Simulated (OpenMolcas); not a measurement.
# Mn²⁺ among point charges: CASSCF and CASPT2 levels and susceptibility

Aim: the splitting of the states of Mn²⁺ in the field of 4 point charges, its lowest levels with spin-orbit coupling and its magnetic susceptibility.

Method: state-averaged CASSCF and CASPT2, spin-orbit coupling by RASSI with atomic mean-field integrals. Code: OpenMolcas 26.06.

### Step 1. The system

- Species: Mn²⁺ (manganese, Z = 25, 23 electrons)
- Basis: ANO-RCC-VDZP [5s4p2d1f], 34 functions
- Scalar Hamiltonian: DKH2, point nucleus
- Inactive shells: 1s 2s 2p 3s 3p
- Active space: 5 electrons in 5 orbitals (3d)
- Some configurations of this space: 3d5
- Orbitals: optimised for each spin and parity, averaged over all roots

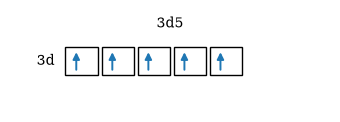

Occupation of the outer shells (arrows by Hund's rule).

The ion sits among 4 point charges of -1 e arranged as a tetrahedron (Td), 1.98 Å from the ion.

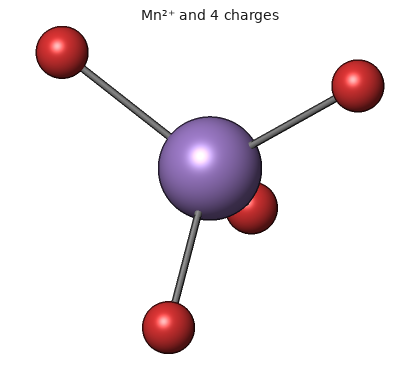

The ion and the point charges (red).

Each step is its own input file, run in one work folder so that later steps find the files of earlier ones. Labels, J, g values, rates, χT and fits are worked out afterwards by a script from the matrices that RASSI stores.

### Step 2. Basis and integrals

a.inp reads:

```
&GATEWAY
Coord
1

Mn 0.0 0.0 0.0
Basis=ANO-RCC-VDZP
Group=NoSym
NoMove
AngMom=0.0 0.0 0.0
AMFI
XField
4 Angstrom 0
1.143154 1.143154 1.143154 -1.000000
1.143154 -1.143154 -1.143154 -1.000000
-1.143154 1.143154 -1.143154 -1.000000
-1.143154 -1.143154 1.143154 -1.000000
&SEWARD
```

Started as:

```sh
OMP_NUM_THREADS=1 MOLCAS_MEM=1689 MOLCAS_PROJECT=a pymolcas a.inp > a.log
```

Standard output:

```text
Basis set label: MN.ANO-RCC...5S4P2D1F.

      Electronic valence basis set:
      ------------------
      Associated Effective Charge  25.000000 au
      Associated Actual Charge     25.000000 au
      Nuclear Model: Point charge

      Shell  nPrim  nBasis  Cartesian Spherical Contaminant
         s      21       5        X
         p      15       4        X
         d      10       2                 X
         f       6       1                 X
                  Relativistic Douglas-Kroll-Hess integrals:
                    - DKH order of Hamiltonian: 2
                    - DKH order of Properties : 0
                  Atomic mean-field integrals
```

### Step 3. Reference wave functions, sextets, 1 root

a.inp reads:

```
&RASSCF
FileOrb=start.orb
Symmetry=1
Spin=6
nActEl=5 0 0
Inactive=9
Ras2=5
CIRoot=1 1 1
SDav=1
CIMx=300
Iter=120 100
PrWF=0.3
OrbListing=Nothing
MaxOrb=0
>>> COPY $Project.JobIph JOB001
```

start.orb holds the contracted functions of the basis, ordered by shell, or the orbitals of the step before.

Standard output, cut to the lines that bear on the results:

```text
[...]
      Number of active orbitals                  5
[...]
      Spin quantum number                      2.5
[...]
      Active orbitals                            5
[...]
      Number of CSFs                             1
      Number of root(s) required                 1
[...]
      Convergence after  9 iterations
[...]
      Natural orbitals and occupation numbers for root  1
      sym 1:   1.000000   1.000000   1.000000   1.000000   1.000000
::    RASSCF root number  1 Total energy:  -1158.74376625
```

### Step 4. CASSCF: quartets, 24 roots

a.inp reads:

```
&RASSCF
FileOrb=start.orb
Symmetry=1
Spin=4
nActEl=5 0 0
Inactive=9
Ras2=5
CIRoot=24 24 1
SDav=24
CIMx=300
Iter=120 100
PrWF=0.3
OrbListing=Nothing
MaxOrb=0
>>> COPY $Project.JobIph JOB002
```

Started as:

```sh
OMP_NUM_THREADS=1 MOLCAS_MEM=1689 MOLCAS_PROJECT=a pymolcas a.inp > a.log
```

Standard output, cut to the lines that bear on the results:

```text
[...]
      Number of active orbitals                  5
[...]
      Spin quantum number                      1.5
[...]
      Active orbitals                            5
[...]
      Number of CSFs                            24
      Number of root(s) required                24
[...]
      Convergence after  7 iterations
[...]
      Natural orbitals and occupation numbers for root  1
      sym 1:   1.391613   0.997012   0.608654   0.995287   1.007433
      Natural orbitals and occupation numbers for root  2
      sym 1:   0.997353   0.999265   1.393525   0.606542   1.003315
      Natural orbitals and occupation numbers for root  3
      sym 1:   0.608159   0.997659   0.995555   1.006563   1.392064
::    RASSCF root number  1 Total energy:  -1158.60040045
::    RASSCF root number  2 Total energy:  -1158.60040045
::    RASSCF root number  3 Total energy:  -1158.60040045
[...]
::    RASSCF root number 21 Total energy:  -1158.50161506
::    RASSCF root number 22 Total energy:  -1158.50127362
::    RASSCF root number 23 Total energy:  -1158.50127362
::    RASSCF root number 24 Total energy:  -1158.50127362
```

### Step 5. CASSCF: doublets, 75 roots

a.inp reads:

```
&RASSCF
FileOrb=start.orb
Symmetry=1
Spin=2
nActEl=5 0 0
Inactive=9
Ras2=5
CIRoot=75 75 1
SDav=75
CIMx=300
Iter=120 100
PrWF=0.3
OrbListing=Nothing
MaxOrb=0
>>> COPY $Project.JobIph JOB003
```

Started as:

```sh
OMP_NUM_THREADS=1 MOLCAS_MEM=1689 MOLCAS_PROJECT=a pymolcas a.inp > a.log
```

Standard output, cut to the lines that bear on the results:

```text
[...]
      Number of active orbitals                  5
[...]
      Spin quantum number                      0.5
[...]
      Active orbitals                            5
[...]
      Number of CSFs                            75
      Number of root(s) required                75
[...]
      Convergence after  7 iterations
[...]
      Natural orbitals and occupation numbers for root  1
      sym 1:   0.792926   1.253032   0.960846   0.793951   1.199245
      Natural orbitals and occupation numbers for root  2
      sym 1:   0.770205   0.778422   1.222475   0.983958   1.244940
      Natural orbitals and occupation numbers for root  3
      sym 1:   0.984130   1.244638   0.778378   0.769914   1.222941
::    RASSCF root number  1 Total energy:  -1158.53949799
::    RASSCF root number  2 Total energy:  -1158.53949799
::    RASSCF root number  3 Total energy:  -1158.53949799
[...]
::    RASSCF root number 27 Total energy:  -1158.49189157
::    RASSCF root number 28 Total energy:  -1158.49189157
::    RASSCF root number 29 Total energy:  -1158.49131836
::    RASSCF root number 30 Total energy:  -1158.49131836
```

### Step 6. RASSI: spin-orbit coupling between the states

a.inp reads:

```
&RASSI
NrOfJobIphs=3 1 24 75
1
1 2 3 4 5 6 7 8 9 10 11 12 13 14 15 16 17 18 19 20 21 22 23 24
1 2 3 4 5 6 7 8 9 10 11 12 13 14 15 16 17 18 19 20 21 22 23 24 25 26 27
28 29 30 31 32 33 34 35 36 37 38 39 40 41 42 43 44 45 46 47 48 49 50 51
52 53 54 55 56 57 58 59 60 61 62 63 64 65 66 67 68 69 70 71 72 73 74 75
IphNames
JOB001
JOB002
JOB003
EJob
SpinOrbit
DIPRint=1.0
SOCoupling=1000.0
Subsets=2
Property=9
'ANGMOM' 1 'ANGMOM' 2 'ANGMOM' 3 'MLTPL  1' 1 'MLTPL  1' 2 'MLTPL  1' 3
'AMFI' 1 'AMFI' 2 'AMFI' 3
SOProperty=3
'ANGMOM' 1 'ANGMOM' 2 'ANGMOM' 3
```

Standard output, cut to the lines that bear on the results:

```text
SPIN-FREE ENERGIES:
  (Shifted by EMIN (a.u.) =      -1158.7437662475)
 SF State       Relative EMIN(au)   Rel lowest level(eV)    D:o, cm**(-1)      L_eff
     1             0.0000000000        0.0000000000              0.0000         0.0
     2             0.1433657996        3.9011821481          31465.1560         3.9
     3             0.1433657996        3.9011821481          31465.1560         3.9
     4             0.1433657996        3.9011821481          31465.1560         3.9
     5             0.1443682009        3.9284588777          31685.1577         4.0
     6             0.1444873110        3.9317000275          31711.2993         4.0
     7             0.1444873110        3.9317000275          31711.2993         4.0
     8             0.1444873110        3.9317000275          31711.2993         4.0
     9             0.1446067376        3.9349497919          31737.5104         4.0
    10             0.1446067376        3.9349497919          31737.5104         4.0
[...]
Eigenvalues of complex Hamiltonian:
   -----------------------------------
  (Shifted by EMIN (a.u.) =      -1158.7437662475)
 SO State       Relative EMIN(au)   Rel lowest level(eV)    D:o, cm**(-1)     J-value
     1            -0.0000686109        0.0000000000              0.0000         1.6
     2            -0.0000686109        0.0000000001              0.0000         2.0
     3            -0.0000686109        0.0000000000              0.0000         2.3
     4            -0.0000686109        0.0000000001              0.0000         1.9
     5            -0.0000686109        0.0000000000              0.0000         2.2
     6            -0.0000686109        0.0000000000              0.0000         1.7
     7             0.1432382031        3.8995770673          31452.2102         2.7
     8             0.1432382031        3.8995770673          31452.2102         3.3
     9             0.1432382031        3.8995770673          31452.2102         3.1
    10             0.1432382031        3.8995770673          31452.2102         3.7
    11             0.1432399542        3.8996247186          31452.5945         3.2
[...]
```

These steps: 38 s of run time, 1 thread, shared host.

States without spin-orbit coupling:

```tsv
state	degeneracy	E (cm-1)	free-ion L (%)
6A1	1	0	S (100)
4T1	3	31465	G (95)
4A1	1	31685	G (100)
4T2	3	31711	G (100)
4E	2	31738	G (100)
4T1	3	36811	P (95)
4T2	3	39385	D (100)
4E	2	39426	D (100)
2T2	3	44832	I (97)
2T1	3	44940	I (98)
2A2	1	44955	I (98)
2A1	1	45066	I (100)
2T2	3	45075	I (99)
2E	2	45127	I (100)
2T2	3	50371	D (71)
2E	2	51134	D (97)
2T1	3	52050	F (98)
2A2	1	52196	F (98)
2T2	3	52644	F (70)
4A2	1	52859	F (100)
4T2	3	53146	F (99)
4T1	3	53221	F (100)
2T1	3	55280	H (96)
2T1	3	55406	H (99)
```

With spin-orbit coupling:

```json
{"E (cm-1)": "0.0", "Degeneracy": "6", "Label": "", "2S+1": "6", "g": ""}
{"E (cm-1)": "31452", "Degeneracy": "4", "Label": "Γ8", "2S+1": "4", "g": ""}
{"E (cm-1)": "31453", "Degeneracy": "2", "Label": "Γ6", "2S+1": "4", "g": "2.89 2.89 2.89"}
{"E (cm-1)": "31470", "Degeneracy": "2", "Label": "Γ7", "2S+1": "4", "g": "2.41 2.41 2.41"}
{"E (cm-1)": "31475", "Degeneracy": "4", "Label": "Γ8", "2S+1": "4", "g": ""}
{"E (cm-1)": "31684", "Degeneracy": "4", "Label": "Γ8", "2S+1": "4", "g": ""}
{"E (cm-1)": "31698", "Degeneracy": "2", "Label": "Γ6", "2S+1": "4", "g": "2.69 2.69 2.69"}
{"E (cm-1)": "31702", "Degeneracy": "4", "Label": "Γ8", "2S+1": "4", "g": ""}
{"E (cm-1)": "31714", "Degeneracy": "4", "Label": "Γ8", "2S+1": "4", "g": ""}
{"E (cm-1)": "31717", "Degeneracy": "2", "Label": "Γ7", "2S+1": "4", "g": "0.22 0.22 0.22"}
{"E (cm-1)": "31739", "Degeneracy": "2", "Label": "Γ7", "2S+1": "4", "g": "0.05 0.05 0.05"}
{"E (cm-1)": "31741", "Degeneracy": "2", "Label": "Γ6", "2S+1": "4", "g": "2.88 2.88 2.88"}
{"E (cm-1)": "31743", "Degeneracy": "4", "Label": "Γ8", "2S+1": "4", "g": ""}
{"E (cm-1)": "36709", "Degeneracy": "2", "Label": "Γ7", "2S+1": "4", "g": "2.63 2.63 2.63"}
{"E (cm-1)": "36709", "Degeneracy": "4", "Label": "Γ8", "2S+1": "4", "g": ""}
{"E (cm-1)": "36747", "Degeneracy": "4", "Label": "Γ8", "2S+1": "4", "g": ""}
{"E (cm-1)": "36795", "Degeneracy": "2", "Label": "Γ6", "2S+1": "4", "g": "2.66 2.66 2.66"}
{"E (cm-1)": "39330", "Degeneracy": "2", "Label": "Γ7", "2S+1": "4", "g": "4.34 4.34 4.34"}
{"E (cm-1)": "39386", "Degeneracy": "4", "Label": "Γ8", "2S+1": "4", "g": ""}
{"E (cm-1)": "39435", "Degeneracy": "2", "Label": "Γ6", "2S+1": "4", "g": "3.21 3.21 3.21"}
{"E (cm-1)": "39439", "Degeneracy": "2", "Label": "Γ6", "2S+1": "4", "g": "0.11 0.11 0.11"}
{"E (cm-1)": "39476", "Degeneracy": "4", "Label": "Γ8", "2S+1": "4", "g": ""}
{"E (cm-1)": "39498", "Degeneracy": "4", "Label": "Γ8", "2S+1": "4", "g": ""}
{"E (cm-1)": "39501", "Degeneracy": "2", "Label": "Γ7", "2S+1": "4", "g": "2.36 2.36 2.36"}
```

The table of states holds 24 of 43 computed; the rest, higher up, is left out. Principal g values are given for doublets only; a zero marks a field direction without first-order Zeeman splitting.

Powder χT (cm³ K/mol): 4.39 at 2 K, 4.39 at 5 K, 4.39 at 10 K, 4.39 at 20 K, 4.39 at 50 K, 4.39 at 100 K, 4.39 at 150 K, 4.39 at 200 K, 4.39 at 250 K, 4.39 at 300 K.

A ligand-field fit to the states below 45000 cm-1 gives 10Dq = -1237 cm-1, B = 1109 cm-1 and C = 4105 cm-1 (C/B = 3.70), with a deviation of 30 cm-1.

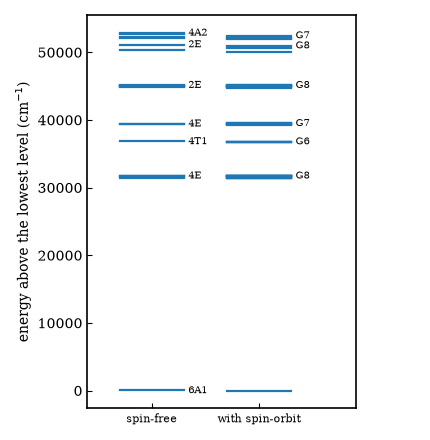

The states in the field without (left) and with (right) spin-orbit coupling.

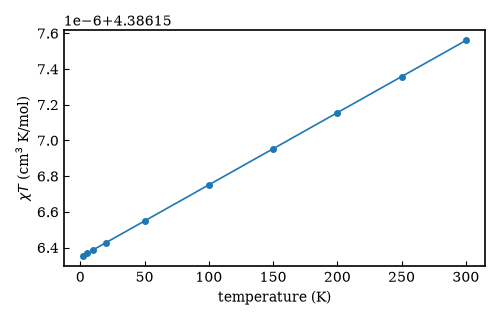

χT against temperature.

[end of part 1 of 2]

Of two timed runs behind this, the shorter took 4.7 s of wall time and the longer 38 s, on one thread of AMD EPYC 9B45 (Zen 5), where recorded. Some machines were shared, so the times are rough.
